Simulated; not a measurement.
# Optical response of ZrSe2

What colour and refractive index does ZrSe2 have at this level of theory? The cell comes from an older database entry, whose edges can differ from later determinations, mostly by under a per cent.

Calculated with an electronic-structure code; DFT, LDA, plane-wave PAW, default files, scalar-relativistic, independent-particle optical response without local fields.

The database entry behind the starting cell differs from later determinations by our own check (c about 0.8 % long), so it need not match the best structure at ambient conditions.

**1. Set-up**

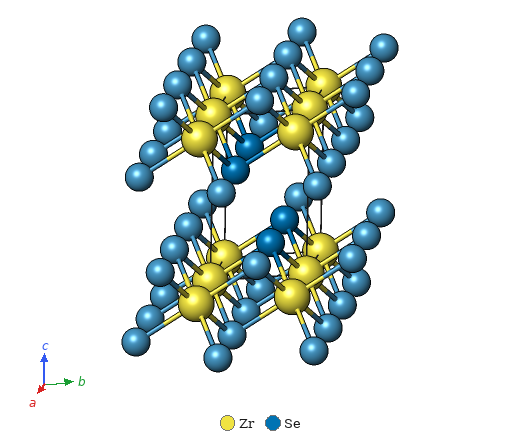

The starting structure, seen slightly off an axis (zirconium yellow, selenium blue). 2×1×1 cells are drawn. Some periodic images of atoms are drawn too.

**2. Ground state and bands**

First the ground state: is it a metal or has it a gap?

This step: DFT, LDA, plane-wave PAW, default files, scalar-relativistic, ground state.

The input, input.yaml:

```yaml
crystal:
  lattice:
    - [3.798, 0.0, 0.0]
    - [-1.899, 3.2891644836, 0.0]
    - [0.0, 0.0, 6.192]
  atoms:
    - { symbol: Zr, position: [0.0, 0.0, 0.0] }
    - { symbol: Se, position: [0.6666666667, 0.3333333333, 0.75] }
    - { symbol: Se, position: [0.3333333333, 0.6666666667, 0.25] }
kpoints:
  mp_grid: { grid: [7, 7, 4] }
  band_path:
    path:
      - [[0.0, 0.0, 0.0], [0.5, 0.0, 0.0], [0.33333333, 0.33333333, 0.0], [0.0, 0.0, 0.0], [0.0, 0.0, 0.5], [0.5, 0.0, 0.5], [0.33333333, 0.33333333, 0.5], [0.0, 0.0, 0.5]]
      - [[0.5, 0.0, 0.5], [0.5, 0.0, 0.0]]
      - [[0.33333333, 0.33333333, 0.0], [0.33333333, 0.33333333, 0.5]]
    npoints: 5
scf:
  occupations: { method: fermi_dirac, width: 0.05 }
  n_extra_bands: 7
hamiltonian:
  xc: lda
  pseudopotentials: { kind: paw }
output:
  forces: true
  stress: true
  populations: true
  write_bands: true
```

The run is started by

```bash
$ dft run input.yaml --threads 4 --pin off --max-ram 8192MiB --backend cpu --events-out ev --progress --plain --runs-dir out
```

Numbers of over 12 decimals in the logs are rounded to 6 here.

Log:

```text
scf.n_extra_bands = 7 over 22 filled bands (N_el = 44.0): the run solves 29 bands
Engine: dft, x86_64-unknown-linux-gnu
Pseudopotentials: kind: paw
Pseudopotential: Zr, paw, valence charge 12, recommended cutoff 420 eV (normal), Zr.paw
Pseudopotential: Se, paw, valence charge 16, recommended cutoff 420 eV (normal), Se.paw
Functional definition: SPW92
  exchange = slater_x
  correlation = pw_c
Crystal: 3 atoms, lattice volume = 77.352 Å³
Basis set: ecut = 420 eV, 1521 PW (Γ)
Bands: 29, of which v1, the nominal top of the filled ones, is band 22 counted from 1 (21 counted from 0)
Symmetry: 12 space group operations
Space group: P-3m1 (ITA 164), of the structure as read, at distance tolerance 4.3e-5 Å
k-points: 28 of 196
Non-local potential: Zr, projectors of the file, l = 0: 3, l = 1: 2, l = 2: 2, l = 3: 2
Non-local potential: Se, projectors of the file, l = 0: 2, l = 1: 2, l = 2: 3, l = 3: 1
PAW form: soft (Blöchl's): semilocal exchange-correlation on the pseudo side does not see the compensation charge
PAW frozen core: Zr, regenerated for the run's functional, and the local potential with it (the file was generated under x = pbe(κ = 0.804, μ = 0.219515), c = pbe(β = 0.066725))
PAW frozen core: Se, regenerated for the run's functional, and the local potential with it (the file was generated under x = pbe(κ = 0.804, μ = 0.219515), c = pbe(β = 0.066725))
PAW one-centre angular grid: Zr, 590 points (default); XC on 64 Gauss nodes
PAW one-centre angular grid: Se, 590 points (default); XC on 64 Gauss nodes
Initial density: superposition of atomic densities (neutral atoms: chi_scale 0, normalization atom), corrected by the library's trained network
Initial wavefunctions: pseudopotential atomic-orbital guess
Functional: x = slater, c = lda
SCF iter   1: F=—  HF=-14847.964604 eV  |F-HF|=—  |Δ(HF+E_count)|=         —  Δρ=4.56e-3  dr2=6.71e-3  ethr=1.77e-3  ⟨swp⟩=5.8  Hψ=3408  notcnv=0  defer=4
preconditioner: auto → Resta (q_TF=auto, 2.483 Å⁻¹)  ε∞=4.5  [insulator: Δε(μ)=0.347 eV  Ē_g=8.966 eV  σ=0.050 eV  W_gap=0.93  n_scr=22 (ndim 8)  ℏωp=16.9 eV  f_vac=0.068  D(μ)=0.06/eV (n_scr^D=0)  ε∞_Penn≈4.5]
SCF iter   2: F=—  HF=-14847.963115 eV  |F-HF|=—  |Δ(HF+E_count)|=   1.49e-3  Δρ=2.52e-3  dr2=1.97e-3  ethr=1.53e-5  ⟨swp⟩=1.7  Hψ=1138  notcnv=0  defer=7
SCF iter   3: F=—  HF=-14847.962981 eV  |F-HF|=—  |Δ(HF+E_count)|=   1.34e-4  Δρ=4.54e-4  dr2=1.96e-4  ethr=4.48e-6  ⟨swp⟩=2.6  Hψ=1255  notcnv=0  defer=7
SCF iter   4: F=—  HF=-14847.962966 eV  |F-HF|=—  |Δ(HF+E_count)|=   1.49e-5  Δρ=1.48e-4  dr2=3.17e-5  ethr=4.46e-7  ⟨swp⟩=2.4  Hψ=1122  notcnv=0  defer=7
SCF iter   5: F=—  HF=-14847.962966 eV  |F-HF|=—  |Δ(HF+E_count)|=   2.74e-7  Δρ=3.79e-5  dr2=1.38e-6  ethr=7.20e-8  ⟨swp⟩=2.0  Hψ=927  notcnv=0  defer=7
SCF iter   6: F=—  HF=-14847.962967 eV  |F-HF|=—  |Δ(HF+E_count)|=   5.47e-7  Δρ=1.25e-5  dr2=1.71e-7  ethr=3.13e-9  ⟨swp⟩=2.8  Hψ=1367  notcnv=0  defer=7
SCF iter   7: F=-14847.962967 eV  HF=-14847.962967 eV  |F-HF|=4.01e-8  |Δ(HF+E_count)|=   9.17e-8  Δρ=3.70e-6  dr2=1.96e-8  ethr=2.27e-10  ⟨swp⟩=7.4  Hψ=3180  notcnv=0
SCF 1 converged in 7 iterations: F = -14847.962967 eV  dr2 = 1.96e-8
  greatest PAW one-centre occupation: 1.000 electrons in one spin orbital (limit 2), on the Se atom at site 2 (counted from 0), in its partial waves of l = 2
NSCF: frozen V_eff on 48 k-points
SCF converged after 7 iterations
Free energy (F): -14847.962967 eV
Harris-Foulkes:  -14847.962967 eV  (|F-HF|=4.01e-8)
Internal energy: -14847.962144 eV  (E = F + TS)
E sigma→0 (E₀):  -14847.962556 eV
Entropy (-TS):   -0.000823 eV (-0.274 meV/atom)
Fermi energy:    8.579737 eV
--- Per-component energies (eV) ---
  E_band       = -913.574653
  E_kinetic    = 571.485563
  E_local      = -5922.842310  (includes V_loc(G=0)·N_el)
  E_nonlocal   = -1096.628217
  E_hartree    = 2788.793777
  E_xc         = -368.391735
  E_vxc        = -388.500202  (∫ρ·V_xc dr)
  E_paw        = -6501.881729  (= ΣΔE_a)
  E_vpaw       = 345.326791  (= ΣTr[D̂ρ^β])
  E_aug_tail   = -0.001190  (compensation charges beyond the density's cutoff)
  E_ewald      = -4323.301427
  E_core_change = 4.805125  (= ΣΔE_core)
  E_smearing   = -0.000823  (= −TS)
  E_closure    = -0.000000  (closes the sum)
  Σ components = -14847.962967   (vs F -14847.962967, Δ=0.00e0)
--- Forces (eV/Å), atoms counted from 1 ---
  atom   1  Zr     0.00000000    -0.00000000     0.00000000
  atom   2  Se     0.00000000    -0.00000000     0.08679894
  atom   3  Se    -0.00000000     0.00000000    -0.08679894
  max |Σ_I F_I| component: 4.63e-18 eV/Å
--- Stress (GPa, compression-positive) ---
       -3.739565       0.000000      -0.000000
        0.000000      -3.739565      -0.000000
        0.000000      -0.000000      -1.943914
  P = ⅓ Tr σ = -3.1410 GPa (-31.410 kbar)
--- Band table (eV; the first three rows and the last of 28) ---
  k-point 0: bands = [... 18 lower, 5.6997, 8.3796, 8.3796, 8.4289, 9.4068, 9.4068, 9.9217, 12.7461, ... 3 higher]
  k-point 1: bands = [... 18 lower, 5.7229, 7.3840, 8.2944, 8.2944, 9.3930, 9.3930, 10.2020, 12.9406, ... 3 higher]
  k-point 2: bands = [... 18 lower, 5.7470, 6.3098, 8.2120, 8.2120, 9.3786, 9.3786, 10.2959, 13.1477, ... 3 higher]
  k-point 27: bands = [... 18 lower, 5.4452, 5.9356, 6.4563, 6.6168, 9.9893, 10.3457, 10.8775, 12.8002, ... 3 higher]
--- Löwdin populations: 3 sites ---
  site symbol       q [e]
     0     Zr     11.2844
     1     Se     16.2959
     2     Se     16.2959
  spilling = 0.002814 (of n_electrons = 44.000000)
```

The job ended after 5 s (4 threads of AMD EPYC (Zen 3), shared host; peak memory 0.43 GiB).

The column dr2 measures how far the density is from self-consistency, as an energy; F and HF (Harris–Foulkes) agree once it is small.

Read-outs, printed or worked out from the files:

- free energy: -14847.9630 eV
- Fermi energy: 8.580 eV
- gap by band count: 0.3481 eV
- electrons: 44
- symmetry operations: 12
- pressure: -3.141 GPa
- volume: 77.35 Å³
- gap on the path: 0.2922 eV
- least direct gap on the path: 0.9779 eV

There is a gap, 0.29 eV on the path, so no carriers' term is needed. The cell is left with a pressure of -3.1 GPa and forces up to 0.09 eV/Å, as it stands unrelaxed at this level.

The electronic bands at the labelled points (eV, zero at the Fermi level; v1 is the highest filled band, c1 the lowest empty one):

| point | v4 | v3 | v2 | v1 | c1 | c2 | c3 | c4 |
| --- | --- | --- | --- | --- | --- | --- | --- | --- |
| Γ | -2.88 | -0.20 | -0.20 | -0.15 | 0.83 | 0.83 | 1.34 | 4.17 |
| M | -2.85 | -2.66 | -2.30 | -1.51 | 0.34 | 2.29 | 2.62 | 4.62 |
| K | -3.72 | -2.47 | -2.47 | -1.90 | 1.46 | 2.38 | 2.38 | 3.87 |
| Γ | -2.88 | -0.20 | -0.20 | -0.15 | 0.83 | 0.83 | 1.34 | 4.17 |
| A | -2.83 | -2.27 | -0.37 | -0.37 | 0.80 | 0.80 | 1.72 | 4.57 |
| L | -2.83 | -2.69 | -1.20 | -1.13 | 0.14 | 2.28 | 2.60 | 4.32 |
| H | -3.54 | -2.53 | -2.15 | -2.15 | 1.52 | 1.97 | 1.97 | 4.70 |
| A | -2.83 | -2.27 | -0.37 | -0.37 | 0.80 | 0.80 | 1.72 | 4.57 |
| jump to L | -2.83 | -2.69 | -1.20 | -1.13 | 0.14 | 2.28 | 2.60 | 4.32 |
| M | -2.85 | -2.66 | -2.30 | -1.51 | 0.34 | 2.29 | 2.62 | 4.62 |
| jump to K | -3.72 | -2.47 | -2.47 | -1.90 | 1.46 | 2.38 | 2.38 | 3.87 |
| H | -3.54 | -2.53 | -2.15 | -2.15 | 1.52 | 1.97 | 1.97 | 4.70 |

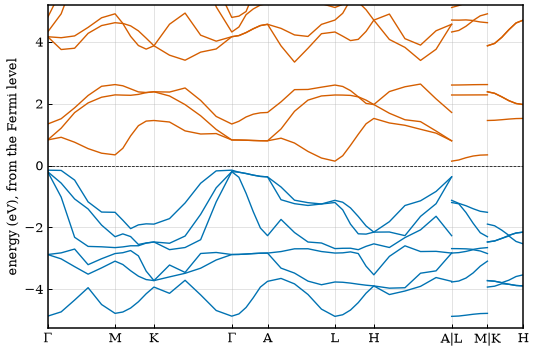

Electronic bands along the path; lines of filled and empty bands in two colours.

**3. Spectrum**

With the density converged, the vertical transitions are summed over the zone.

This step: DFT, LDA, plane-wave PAW, default files, scalar-relativistic, independent-particle optical response without local fields.

input.yaml, the sections that differ from step 2:

```yaml
kpoints:
  mp_grid: { grid: [7, 7, 4] }
scf:
  occupations: { method: gaussian, width: 0.02 }
output:
  optics:
    e_range: [0, 14]
    de: 0.05
    sigma: 0.1
    nscf_kmesh: { grid: [9, 9, 4] }
    bands: { spectra_wanted_up_to: 14 }
# crystal, hamiltonian: as in step 2
```

Log:

```text
[...]
Crystal: 3 atoms, lattice volume = 77.352 Å³
Basis set: ecut = 420 eV, 1521 PW (Γ)
Bands: 27, of which v1, the nominal top of the filled ones, is band 22 counted from 1 (21 counted from 0)
[... 1 set-up line as in the run before ...]
[...]
k-points: 28 of 196
[...]
SCF iter   1: F=—  HF=-14847.964173 eV  |F-HF|=—  |Δ(HF+E_count)|=         —  Δρ=4.56e-3  dr2=6.62e-3  ethr=1.77e-3  ⟨swp⟩=6.3  Hψ=2925  notcnv=0
[...]
SCF iter  10: F=-14847.962809 eV  HF=-14847.962809 eV  |F-HF|=0.00e0  |Δ(HF+E_count)|=  4.00e-11  Δρ=6.27e-8  dr2=4.04e-12  ethr=1.00e-12  ⟨swp⟩=5.2  Hψ=2413  notcnv=0
SCF 1 converged in 10 iterations: F = -14847.962809 eV  dr2 = 4.04e-12
[...]
NSCF: frozen V_eff on 43 k-points
[...]
output.optics: what the bands over the 48 summed would add to eps1, eps2 and the energy-loss function is held between a lower and an upper bound (6 Lanczos steps). eps1, eps2 and their loss function (loss_summed_bands) are given on every row as the summed bands alone make them. Along an axis, on a row where the two bounds hold the loss function to about 1 % of the greater of itself and 0.5 % of |1/eps|, its cell (loss_completed) is given, with the completed eps1 and eps2 that it is formed of (a cell that is left empty reads nan in the table and null in the record). The two bounds hold it so along every axis on all 281 rows up to 14.000 eV. [rest of the remark cut]
SCF converged after 10 iterations
Free energy (F): -14847.962809 eV
[...]
Internal energy: -14847.962809 eV  (E = F + TS)
E sigma→0 (E₀):  -14847.962809 eV
Fermi energy:    8.601972 eV
[...]
--- Band table (eV; the first three rows and the last of 28) ---
  k-point 0: bands = [... 18 lower, 5.6997, 8.3800, 8.3800, 8.4296, 9.4060, 9.4060, 9.9210, 12.7459, ... 1 higher]
  k-point 1: bands = [... 18 lower, 5.7229, 7.3845, 8.2948, 8.2948, 9.3922, 9.3922, 10.2014, 12.9403, ... 1 higher]
  k-point 2: bands = [... 18 lower, 5.7470, 6.3104, 8.2124, 8.2124, 9.3777, 9.3777, 10.2953, 13.1474, ... 1 higher]
  k-point 27: bands = [... 18 lower, 5.4453, 5.9357, 6.4565, 6.6171, 9.9886, 10.3453, 10.8767, 12.7998, ... 1 higher]
```

Elapsed: 2.3 min, on 4 threads; peak memory 1 GiB; 8.7 min of CPU time.

This step gave:

* electronic dielectric constant ε∞, mean over x, y and z (by symmetry where fewer were run): 15.22
* absorption onset, first axis (α over 10⁴ cm⁻¹, or the direct gap if that lies higher): 0.9764 eV
* main peak of Im epsilon, first axis: 1.866 eV
* photocurrent from vertical transitions in a film 500 nm thick on a perfect mirror (two passes), AM1.5G, no front reflection, all carriers collected: 48.90 mA/cm²
* least direct gap on the mesh: 0.9764 eV
* bands summed: 48
* spectra valid up to: 20.16 eV
* program's estimate of the k-sum error in Im epsilon: 0.08 %
* electrons in the f-sum: 22.08

The Im ε has structure finer than the step of the table below, so its rows give means over 0.5 eV, whole bins alone (the curve runs from 0 to 14 eV). Peaks (eV: height): E ∥ x or y 1.85: 32.9, 4.90: 11.9; E ∥ z 1.40: 9.87, 4.90: 10.7, 5.60: 11.2, 7.40: 8.15, 8.20: 7.18.

Table of Im ε by photon energy; means over each step:

| photon energy (eV) | E ∥ x or y | E ∥ z |
| --- | --- | --- |
| 0.5 | 0 | 0 |
| 1.0 | 3.63 | 1.72 |
| 1.5 | 20.1 | 9.30 |
| 2.0 | 25.8 | 6.71 |
| 2.5 | 7.40 | 4.31 |
| 3.0 | 3.92 | 3.54 |
| 3.5 | 6.81 | 3.69 |
| 4.0 | 8.40 | 6.63 |
| 4.5 | 10.6 | 9.30 |
| 5.0 | 11.4 | 9.36 |
| 5.5 | 9.85 | 9.89 |
| 6.0 | 6.72 | 8.17 |
| 6.5 | 4.85 | 6.61 |
| 7.0 | 4.25 | 6.72 |
| 7.5 | 3.56 | 7.28 |
| 8.0 | 3.42 | 5.99 |
| 8.5 | 3.86 | 4.89 |
| 9.0 | 4.34 | 4.00 |
| 9.5 | 3.04 | 2.40 |
| 10.0 | 2.46 | 2.29 |
| 10.5 | 2.03 | 2.36 |
| 11.0 | 2.30 | 2.08 |
| 11.5 | 2.41 | 2.49 |
| 12.0 | 2.39 | 2.14 |
| 12.5 | 2.21 | 2.73 |
| 13.0 | 1.64 | 2.45 |
| 13.5 | 1.37 | 1.51 |

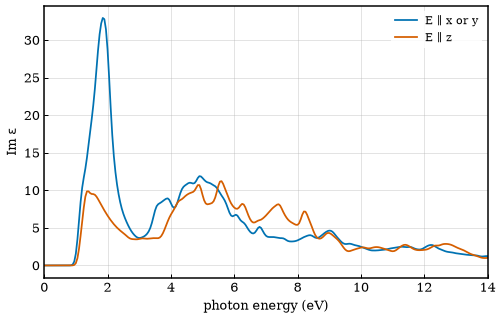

Im ε, plotted against photon energy.

Re ε against photon energy:

| photon energy (eV) | E ∥ x or y | E ∥ z |
| --- | --- | --- |
| 0 | 17.3 | 11.0 |
| 1 | 26.6 | 15.1 |
| 2 | -3.31 | 5.97 |
| 3 | 3.85 | 7.06 |
| 4 | 4.89 | 9.85 |
| 5 | 1.43 | 3.11 |
| 6 | -1.97 | 0.640 |
| 7 | -1.67 | 1.58 |
| 8 | 0.0453 | -0.588 |
| 9 | -0.707 | -1.89 |
| 10 | -1.22 | -0.782 |
| 11 | -0.245 | -0.394 |
| 12 | -0.272 | -0.275 |
| 13 | -1.04 | -1.43 |
| 14 | -0.650 | -0.967 |

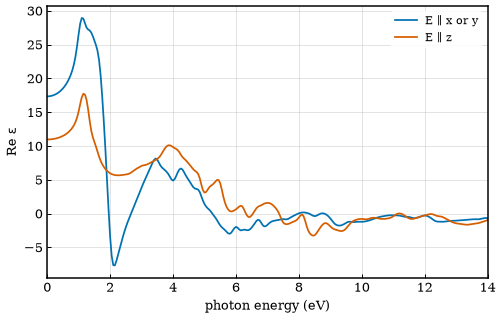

Re ε, plotted against photon energy.

Values under 1 per cm are given as 1. The absorption coefficient by photon energy:

| photon energy (eV) | E ∥ x or y (1/cm) | E ∥ z (1/cm) |
| --- | --- | --- |
| 0.00 | 1 | 1 |
| 1.00 | 15507 | 3982 |
| 2.00 | 8.1e5 | 2.5e5 |
| 3.00 | 2.6e5 | 2.0e5 |
| 4.00 | 6.2e5 | 4.2e5 |
| 5.00 | 1.1e6 | 9.3e5 |
| 6.00 | 1.3e6 | 1.1e6 |
| 7.00 | 1.2e6 | 1.1e6 |
| 8.00 | 1.0e6 | 1.4e6 |
| 9.00 | 1.5e6 | 1.7e6 |
| 10.00 | 1.4e6 | 1.3e6 |
| 11.00 | 1.3e6 | 1.2e6 |
| 12.00 | 1.4e6 | 1.3e6 |
| 13.00 | 1.6e6 | 1.9e6 |
| 14.00 | 1.4e6 | 1.5e6 |

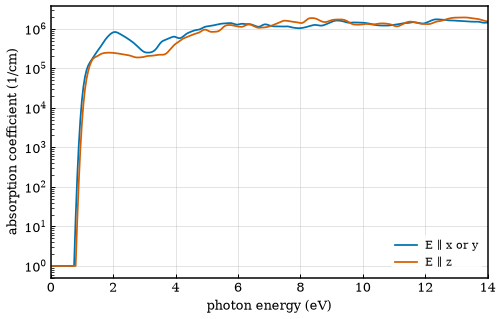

Absorption coefficient against photon energy.

The loss function −Im 1/ε at q → 0 has structure finer than the step of the table below, so its rows give means over 1 eV, whole bins alone (the curve runs from 0 to 14 eV). Peaks (eV: height): E ∥ x or y 2.8: 0.209, 7.8: 0.310, 10.6: 0.468; E ∥ z 11.1: 0.515, 11.9: 0.475.

Table of loss function −Im 1/ε at q → 0 by energy loss; means over each step:

| energy loss (eV) | E ∥ x or y | E ∥ z |
| --- | --- | --- |
| 1 | 0.00607 | 0.0117 |
| 2 | 0.0482 | 0.0764 |
| 3 | 0.128 | 0.0602 |
| 4 | 0.0765 | 0.0493 |
| 5 | 0.0860 | 0.0842 |
| 6 | 0.132 | 0.117 |
| 7 | 0.222 | 0.145 |
| 8 | 0.279 | 0.152 |
| 9 | 0.238 | 0.198 |
| 10 | 0.349 | 0.370 |
| 11 | 0.430 | 0.418 |
| 12 | 0.387 | 0.422 |
| 13 | 0.439 | 0.315 |

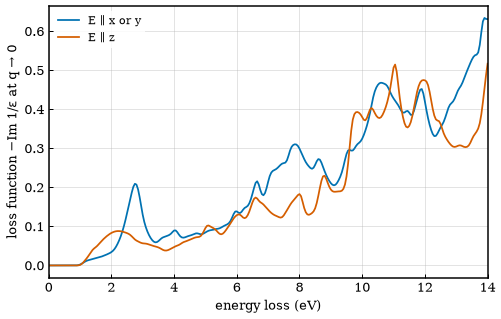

Loss function −Im 1/ε at q → 0, plotted against energy loss.

The reflectivity at normal incidence has structure finer than the step of the table below, so its rows give means over 1 eV, whole bins alone (the curve runs from 0 to 14 eV). Peaks (eV: height): E ∥ x or y 2.1: 62.3, 5.8: 48.0, 6.9: 41.3, 9.3: 40.7, 12.7: 37.9; E ∥ z 1.2: 39.8, 5.7: 40.9, 6.3: 38.7, 7.5: 41.8, 8.5: 50.2, 9.4: 51.6, 13.8: 51.0.

The reflectivity at normal incidence by photon energy; means over each step:

| photon energy (eV) | E ∥ x or y (%) | E ∥ z (%) |
| --- | --- | --- |
| 1 | 44.9 | 34.8 |
| 2 | 56.2 | 29.5 |
| 3 | 26.2 | 23.8 |
| 4 | 33.8 | 31.5 |
| 5 | 41.8 | 35.1 |
| 6 | 45.5 | 38.0 |
| 7 | 36.7 | 33.5 |
| 8 | 28.0 | 40.7 |
| 9 | 33.8 | 44.8 |
| 10 | 34.6 | 33.8 |
| 11 | 25.2 | 26.8 |
| 12 | 29.2 | 25.9 |
| 13 | 37.1 | 38.4 |

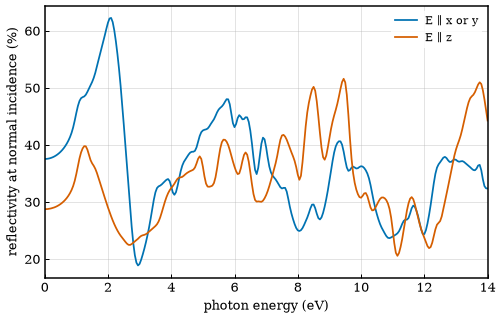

Reflectivity at normal incidence against photon energy.

Optical constants at common wavelengths, from n + ik = √ε:

| wavelength (nm) | n xy | k xy | R (%) xy | 1/α xy | n z | k z | R (%) z | 1/α z |
| --- | --- | --- | --- | --- | --- | --- | --- | --- |
| 1550 | 4.61 | 0.000 | 41.4 | 609 µm | 3.56 | 0.000 | 31.6 | over 1 mm |
| 800 | 5.37 | 1.982 | 51.8 | 32 nm | 3.44 | 1.380 | 36.4 | 46 nm |
| 633 | 3.94 | 3.937 | 60.5 | 13 nm | 2.77 | 1.249 | 29.7 | 40 nm |
| 450 | 1.69 | 1.350 | 25.4 | 27 nm | 2.62 | 0.674 | 22.7 | 53 nm |
| 365 | 2.97 | 0.944 | 28.7 | 31 nm | 2.87 | 0.630 | 25.3 | 46 nm |
| 308 | 2.69 | 1.500 | 32.2 | 16 nm | 3.30 | 1.052 | 32.6 | 23 nm |
| 193 | 1.25 | 1.983 | 44.5 | 7.7 nm | 1.80 | 1.928 | 37.7 | 8.0 nm |

Rows near the edge hang on the gap, which this functional as a rule makes too small, and phonon-assisted absorption is left out.

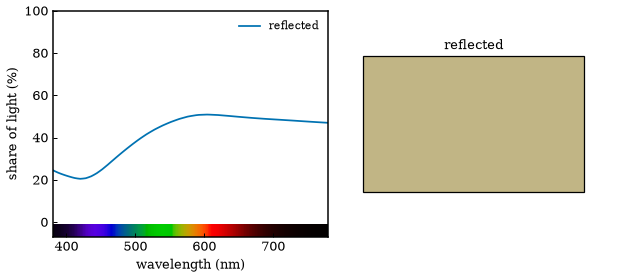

Light reflected across the visible range, with the colour that it makes of daylight (sRGB).

A polished face would reflect 46 % of daylight and look yellow (CIE x = 0.362, y = 0.391 under D65).

The f-sum over the summed bands holds 22.1 of the cell's 44 electrons outside the frozen cores, 32 of which lie in bands more than 12 eV below the Fermi level, whose transitions come at higher energies. Up to 14 eV the strength has a mean oscillator energy of 4.0 eV, well above the main peak, so higher transitions carry much of it.

**4. Summary of results**

| Quantity | Value |
| --- | --- |
| gap on the path | 0.292 eV |
| least direct gap on the path | 0.978 eV |
| electronic dielectric constant ε∞, mean over x, y and z (by symmetry where fewer were run) (independent particles) | 15.2 |
| absorption onset, first axis (α over 10⁴ cm⁻¹, or the direct gap if that lies higher) | 0.976 eV |
| main peak of Im epsilon, first axis | 1.87 eV |
| photocurrent from vertical transitions in a film 500 nm thick on a perfect mirror (two passes), AM1.5G, no front reflection, all carriers collected | 48.9 mA/cm² |

In words: At this level (LDA, independent particles) ZrSe2 has a mean ε∞ = 15.2 and n = 4.61 at 1550 nm (E ∥ x); absorption sets in near 1.0 eV, and Im ε peaks at 1.9 eV (E ∥ x). The gap is indirect (0.29 eV), so absorption without phonons can begin only at the direct gap of 0.98 eV. Absorption passes 10⁴ cm⁻¹ from the direct gap on, 0.98 eV, in the infrared, so it absorbs across the visible. Distinct maxima of Im ε, read by a parabola through the highest points, lie at 1.87 eV (33), 4.92 eV (12) and 9.01 eV (4.6) for E ∥ x or y. The static values by axis are 17.34 (xy), 10.97 (z). The f-sum over the summed bands holds 22.1 of the cell's 44 electrons outside the frozen cores, 32 of which lie in bands more than 12 eV below the Fermi level, whose transitions come at higher energies. Up to 14 eV the strength has a mean oscillator energy of 4.0 eV, well above the main peak, so higher transitions carry much of it. A polished face would reflect 46 % of daylight and look yellow (CIE x = 0.362, y = 0.391 under D65). Excitons and phonon-assisted transitions are missing, and so are local fields; LDA gaps are as a rule too small, which pulls the onset down and ε∞ up. In the base run ε includes the program's bounded estimate of what the bands above those summed add.

[Logs are printed without paths, hosts, clocks, repeated set-up lines and the standing remarks that a program may print on its own settings, such as how far it seeks lower states.]

[Hosts, paths, dates, database ids (printed as entryN), source tags and the programs' standing remarks are cut or masked in the printed files.]
